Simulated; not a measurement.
# AlGeNH (doublet): correlated methods under varied settings

Aim: run AlGeNH (doublet) at one geometry under a spread of methods and options, and see what each costs and gives.

Computed with an electronic-structure code, Gaussian basis. Level: the settings change from run to run.

32 further runs of the same task are left out: 16 that didn't finish, 16 set aside as unsound or not needed. Runs told in other sessions of the task aren't counted.

## Step 1: The system

The geometry is a PBE0/def2-TZVP stationary point (not a proven minimum) of the parent state, kept for this charge and spin. No spin-orbit coupling is included. The filled d shell of Ge may be among the frozen orbitals whatever the setting's name suggests.

4 atoms, charge 0, spin multiplicity 2.

Atoms are counted from 1 here; the program's logs count them from 0.

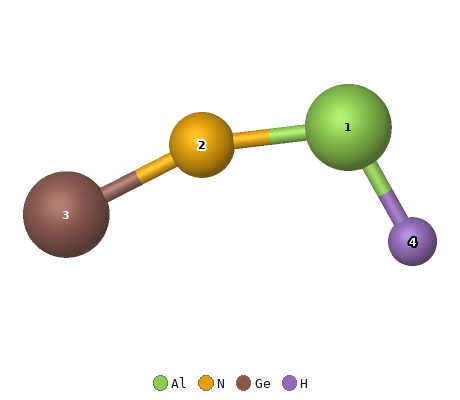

The geometry (aluminium green, nitrogen amber, germanium brown, hydrogen purple); atoms are numbered from 1 in the order of the file.

## Step 2: MP2 on ROHF/STO-3G

Input file in.yaml:

```yaml
crystal:
  periodic: [false, false, false]
  atoms:
    - {symbol: Al, position_ang: [0.000000, -0.029851, 2.515204]}
    - {symbol: N, position_ang: [0.000000, -0.315813, 0.727167]}
    - {symbol: Ge, position_ang: [0.000000, 0.050623, -1.114506]}
    - {symbol: H, position_ang: [0.000000, 1.539428, 2.885491]}
basis:
  gaussian: {orbitals: STO-3G}
magnetization: {spin_polarized: false, initial_magnetization: 1}
correlation: {method: mp2, electrons: valence}
accuracy: high
```

Command:

```
$ dft run in.yaml --threads 1 --pin off --events-out ev --progress --plain --max-ram 2393MiB
```

The log of the run:

```text
Functional definition: HF
  name "HF"
  cite "Fock, Z. Phys. 61, 126 (1930) doi:10.1007/BF01340294"
  parent pbe
  exchange = exact_x
  correlation = 0
501 factors; integrals over basis functions are off by at most 3.6e-9 eV
mean field evaluation 1: about -63802.3884 eV, gradient 3.8e1 eV
mean field evaluation 2: about -63802.4416 eV, gradient 3.8e1 eV
mean field evaluation 4: about -63808.6856 eV, gradient 3.3e0 eV
mean field evaluation 8: about -63808.8385 eV, gradient 1.8e-1 eV
mean field evaluation 16: about -63808.8369 eV, gradient 1.3e-7 eV
mean field evaluation 32: about -63802.9267 eV, gradient 1.8e1 eV
mean field evaluation 64: about -63806.5759 eV, gradient 1.2e0 eV
mean field evaluation 96: about -63785.5032 eV, gradient 8.8e1 eV
mean field -63808.83691093 eV, -2344.9315052937 hartree, gradient 2.4e-8 eV, S^2 0.750000; 5 other end points of the search recorded, 0 dependent functions left out
unrestricted determinant -63810.20737916 eV, -2344.9818690720 hartree, S^2 1.8712
15 core orbitals not correlated: weight in the atoms' cores, before any rotation towards them, 1.000 or more for the frozen orbitals, at most 0.000 for the correlated occupied ones
reference -63808.83691093 eV, -2344.9315052937 hartree; 12, 11 occupied and 6, 7 virtual orbitals, 501 factors
second order -5.79986264 eV of doubles, -0.01729950 eV of singles
Total energy: -63814.65407307 eV, -2345.1452820592 hartree
```

Run time: 2 s. Hardware: 1 thread of Intel Xeon at 2.80GHz, shared host.

## Step 3: NEVPT4(SD)(3,4)/STO-3G

in.yaml: that of step 2 with these lines changed.

```diff
@@ -10,3 +10,2 @@
 magnetization: {spin_polarized: false, initial_magnetization: 1}
-correlation: {method: mp2, electrons: valence}
-accuracy: high
+correlation: {method: fic_nevpt4_sd, electrons: all, active_space: {window: {electrons: 3, orbitals: 4}}}
```

The command is unchanged.

The log of the run:

```text
Functional definition: HF
  name "HF"
  cite "Fock, Z. Phys. 61, 126 (1930) doi:10.1007/BF01340294"
  parent pbe
  exchange = exact_x
  correlation = 0
348 factors; integrals over basis functions are off by at most 3.8e-5 eV
mean field evaluation 1: about -63802.3947 eV, gradient 3.8e1 eV
mean field evaluation 2: about -63802.4327 eV, gradient 3.8e1 eV
mean field evaluation 4: about -63808.6826 eV, gradient 3.3e0 eV
mean field evaluation 8: about -63808.8357 eV, gradient 1.8e-1 eV
mean field evaluation 16: about -63796.2692 eV, gradient 3.1e1 eV
mean field evaluation 32: about -63806.4974 eV, gradient 2.6e-5 eV
mean field evaluation 64: about -63803.3595 eV, gradient 1.2e0 eV
mean field evaluation 96: about -63803.1648 eV, gradient 8.2e-2 eV
mean field -63808.83674351 eV, -2344.9314991409 hartree, gradient 2.4e-6 eV, S^2 0.750000; 5 other end points of the search recorded, 0 dependent functions left out
reference -63808.83674351 eV, -2344.9314991409 hartree; 27, 26 occupied and 6, 7 virtual orbitals, 348 factors
state -63810.66097076 eV, -2344.9985382558 hartree
state -63810.66097076 eV, -2344.9985382558 hartree; corrected -63814.30923530 eV, -2345.1326095049 hartree
Total energy: -63814.30923530 eV, -2345.1326095049 hartree
```

Wall time 4 s (1 thread of Intel Xeon at 2.80GHz, shared host).

From the report: 24 determinants; active occupations 1.70, 1.00, 0.30, 0.00.

## Step 4: HF (UHF)/cc-pVDZ

Input file in.yaml:

```yaml
crystal:
  periodic: [false, false, false]
  atoms:
    - {symbol: Al, position_ang: [0.000000, -0.029851, 2.515204]}
    - {symbol: N, position_ang: [0.000000, -0.315813, 0.727167]}
    - {symbol: Ge, position_ang: [0.000000, 0.050623, -1.114506]}
    - {symbol: H, position_ang: [0.000000, 1.539428, 2.885491]}
basis:
  gaussian: {orbitals: cc-pVDZ}
magnetization: {spin_polarized: true, initial_magnetization: 1}
hamiltonian: {xc: hf}
accuracy: high
scf: {lower_state_search: off}
output: {forces: true, orbitals: {seedname: orbitals}}
```

Launched as before.

The log of the run:

```text
Functional definition: HF
  name "HF"
  cite "Fock, Z. Phys. 61, 126 (1930) doi:10.1007/BF01340294"
  parent pbe
  exchange = exact_x
  correlation = 0
these checks for a lower state are left out or cut short: stability, starts, cluster_reference, orbital_swaps, neighbouring_geometries, increment
1320 factors; integrals over basis functions are off by at most 4.4e-9 eV
mean field evaluation 1: about -64544.6465 eV, gradient 3.5e1 eV
mean field evaluation 2: about -64544.6569 eV, gradient 3.5e1 eV
mean field evaluation 4: about -64551.4412 eV, gradient 4.1e0 eV
mean field evaluation 8: about -64551.6596 eV, gradient 2.4e-1 eV
mean field evaluation 16: about -64552.0098 eV, gradient 1.8e-1 eV
mean field -64552.01165244 eV, -2372.2426733023 hartree, gradient 2.1e-8 eV, S^2 1.472729; 0 other end points of the search recorded, 0 dependent functions left out
the calculation of the forces begins
reference -64552.01165244 eV, -2372.2426733023 hartree; 27, 26 occupied and 37, 38 virtual orbitals, 1320 factors
Total energy: -64552.01165244 eV, -2372.2426733023 hartree
Atom 0 at     0.000000    -0.029851     2.515204 Å, force     0.000000     0.214461     0.221772 eV/Å
Atom 1 at     0.000000    -0.315813     0.727167 Å, force    -0.000000     0.648241    -3.743117 eV/Å
Atom 2 at     0.000000     0.050623    -1.114506 Å, force     0.000000    -0.743573     3.425969 eV/Å
Atom 3 at     0.000000     1.539428     2.885491 Å, force    -0.000000    -0.119129     0.095376 eV/Å
Dipole moment:    -0.000000    -0.070089    -0.097555 e Å
Checks for a lower state left out: stability, starts, cluster_reference, orbital_swaps, neighbouring_geometries, increment
```

Run time: 4.1 s. Hardware: 1 thread of Intel Xeon at 2.80GHz, shared host.

From the report: ⟨S²⟩ of the determinant 1.473 (pure doublet: 0.75). The determinant of HF (⟨S²⟩ 1.47) is far from a pure spin state, so its energy mixes those of several spin states; that is harmless only where they are near-degenerate.

## Step 5: CASSCF(3,2)/6-31G

Input file in.yaml:

```yaml
crystal:
  periodic: [false, false, false]
  atoms:
    - {symbol: Al, position_ang: [0.000000, -0.029851, 2.515204]}
    - {symbol: N, position_ang: [0.000000, -0.315813, 0.727167]}
    - {symbol: Ge, position_ang: [0.000000, 0.050623, -1.114506]}
    - {symbol: H, position_ang: [0.000000, 1.539428, 2.885491]}
basis:
  gaussian: {orbitals: 6-31G}
magnetization: {spin_polarized: false, initial_magnetization: 1}
correlation: {active_space: {window: {electrons: 3, orbitals: 2}, states: [{multiplicity: 2, weights: [0.5, 1]}], root: 0}}
scf: {lower_state_search: light}
```

Launched as before.

The log of the run:

```text
Functional definition: HF
  name "HF"
  cite "Fock, Z. Phys. 61, 126 (1930) doi:10.1007/BF01340294"
  parent pbe
  exchange = exact_x
  correlation = 0
973 factors; integrals over basis functions are off by at most 1.5e-7 eV
mean field evaluation 1: about -64534.8108 eV, gradient 5.0e1 eV
mean field evaluation 2: about -64534.8734 eV, gradient 5.0e1 eV
mean field evaluation 4: about -64541.8840 eV, gradient 5.3e0 eV
mean field evaluation 8: about -64542.0636 eV, gradient 5.3e-1 eV
mean field evaluation 16: about -64538.1859 eV, gradient 1.3e1 eV
mean field evaluation 32: about -64539.4996 eV, gradient 1.1e1 eV
mean field evaluation 64: about -64539.7150 eV, gradient 2.9e0 eV
mean field evaluation 96: about -64535.3568 eV, gradient 2.8e1 eV
mean field -64542.06593975 eV, -2371.8771751024 hartree, gradient 6.5e-6 eV, S^2 0.750000; 9 other end points of the search recorded, 0 dependent functions left out
reference -64542.06593975 eV, -2371.8771751024 hartree; 27, 26 occupied and 26, 27 virtual orbitals, 973 factors
state -64540.95830905 eV, -2371.8364704248 hartree
state -64538.62785930 eV, -2371.7508279763 hartree
Total energy: -64540.95830905 eV, -2371.8364704248 hartree
```

Run time: 14 s. Hardware: 1 thread of Intel Xeon at 2.80GHz, shared host.

From the report: 2 determinants; active occupations (of the averaged states) 1.67, 1.33.

## Step 6: CCSD(T) on ROHF/cc-pVDZ

in.yaml: that of step 5 with these lines changed.

```diff
@@ -8,5 +8,4 @@
 basis:
-  gaussian: {orbitals: 6-31G}
+  gaussian: {orbitals: cc-pVDZ}
 magnetization: {spin_polarized: false, initial_magnetization: 1}
-correlation: {active_space: {window: {electrons: 3, orbitals: 2}, states: [{multiplicity: 2, weights: [0.5, 1]}], root: 0}}
-scf: {lower_state_search: light}
+correlation: {method: ccsd_t, electrons: valence}
```

Same command.

The log of the run:

```text
Functional definition: HF
  name "HF"
  cite "Fock, Z. Phys. 61, 126 (1930) doi:10.1007/BF01340294"
  parent pbe
  exchange = exact_x
  correlation = 0
689 factors; integrals over basis functions are off by at most 8.6e-4 eV
mean field evaluation 1: about -64544.6415 eV, gradient 4.9e1 eV
mean field evaluation 2: about -64544.6460 eV, gradient 4.9e1 eV
mean field evaluation 4: about -64551.4279 eV, gradient 5.3e0 eV
mean field evaluation 8: about -64551.6192 eV, gradient 1.1e-1 eV
mean field evaluation 16: about -64551.5962 eV, gradient 1.3e0 eV
mean field evaluation 32: about -64548.1427 eV, gradient 5.6e0 eV
mean field evaluation 64: about -64549.1430 eV, gradient 3.1e0 eV
mean field evaluation 96: about -64545.8436 eV, gradient 2.5e0 eV
mean field evaluation 128: about -64548.3509 eV, gradient 1.7e0 eV
mean field evaluation 160: about -64546.1193 eV, gradient 3.2e0 eV
mean field evaluation 192: about -64539.7716 eV, gradient 4.0e1 eV
mean field evaluation 224: about -64544.0311 eV, gradient 3.3e1 eV
mean field evaluation 256: about -64548.3964 eV, gradient 1.0e-3 eV
mean field evaluation 288: about -64545.8763 eV, gradient 3.3e-3 eV
mean field evaluation 320: about -64546.2259 eV, gradient 3.3e-1 eV
mean field evaluation 352: about -64543.4185 eV, gradient 2.2e-2 eV
mean field evaluation 384: about -64543.2615 eV, gradient 8.6e-3 eV
mean field evaluation 416: about -64545.8339 eV, gradient 9.7e0 eV
mean field evaluation 448: about -64548.3961 eV, gradient 1.2e-1 eV
mean field evaluation 480: about -64551.6194 eV, gradient 1.2e-3 eV
mean field evaluation 512: about -64547.7829 eV, gradient 3.4e0 eV
mean field evaluation 544: about -64548.4397 eV, gradient 2.8e-6 eV
mean field evaluation 576: about -64549.4719 eV, gradient 9.0e-1 eV
mean field evaluation 608: about -64548.8088 eV, gradient 2.7e0 eV
mean field evaluation 640: about -64544.3188 eV, gradient 2.4e0 eV
mean field evaluation 672: about -64548.3964 eV, gradient 3.1e-4 eV
mean field evaluation 704: about -64548.3920 eV, gradient 4.6e-2 eV
mean field -64551.61941137 eV, -2372.2282587086 hartree, gradient 1.2e-6 eV, S^2 0.750000; 9 other end points of the search recorded, 0 dependent functions left out
mean field evaluation 736: about -64551.6622 eV, gradient 1.7e-1 eV
mean field evaluation 768: about -64551.8013 eV, gradient 1.1e0 eV
mean field evaluation 800: about -64551.6583 eV, gradient 6.5e-3 eV
mean field evaluation 832: about -64551.5665 eV, gradient 3.9e0 eV
mean field evaluation 864: about -64548.4364 eV, gradient 4.8e0 eV
mean field evaluation 896: about -64550.8972 eV, gradient 2.8e-2 eV
mean field evaluation 928: about -64552.0115 eV, gradient 2.6e-6 eV
mean field evaluation 960: about -64551.8629 eV, gradient 7.0e-5 eV
determinant -64551.61941137 eV, -2372.2282587086 hartree, with singles and doubles -64560.90541278 eV, -2372.5695129663 hartree
determinant -64549.48360432 eV, -2372.1497692474 hartree, with singles and doubles -64559.08941028 eV, -2372.5027761053 hartree
determinant -64548.97778371 eV, -2372.1311806827 hartree, with singles and doubles -64558.71562620 eV, -2372.4890397939 hartree
determinant -64548.43968223 eV, -2372.1114058182 hartree, with singles and doubles -64557.61046041 eV, -2372.4484257000 hartree
determinant -64548.39638353 eV, -2372.1098146201 hartree, with singles and doubles -64557.60121047 eV, -2372.4480857712 hartree
determinant -64551.27327645 eV, -2372.2155384852 hartree, with singles and doubles -64560.88203411 eV, -2372.5686538161 hartree
determinant -64551.27327645 eV, -2372.2155384852 hartree, with singles and doubles -64560.87924503 eV, -2372.5685513192 hartree
determinant -64551.61941137 eV, -2372.2282587086 hartree, with singles and doubles -64560.90413640 eV, -2372.5694660602 hartree
unrestricted determinant -64552.06855558 eV, -2372.2447644540 hartree, S^2 1.4600
15 core orbitals not correlated: weight in the atoms' cores, before any rotation towards them, 1.000 or more for the frozen orbitals, at most 0.000 for the correlated occupied ones
reference -64551.61941137 eV, -2372.2282587086 hartree; 12, 11 occupied and 37, 38 virtual orbitals, 689 factors
second order -9.07950210 eV of doubles, -0.01838476 eV of singles
cycle   1  -9.28472712 eV  change   -2.1e-6 eV  update   5.6e-6
perturbative correction -0.59498637 eV, -0.0218653459 hartree
Total energy: -64561.49912486 eV, -2372.5913314826 hartree
```

It took 41 s on 1 thread of Intel Xeon at 2.80GHz, shared host; peak memory 0.25 GiB.

From the report: correlation -9.8797 eV; T1 0.030; largest double amplitude 0.08.

(Part 1 of 2 ends here.)
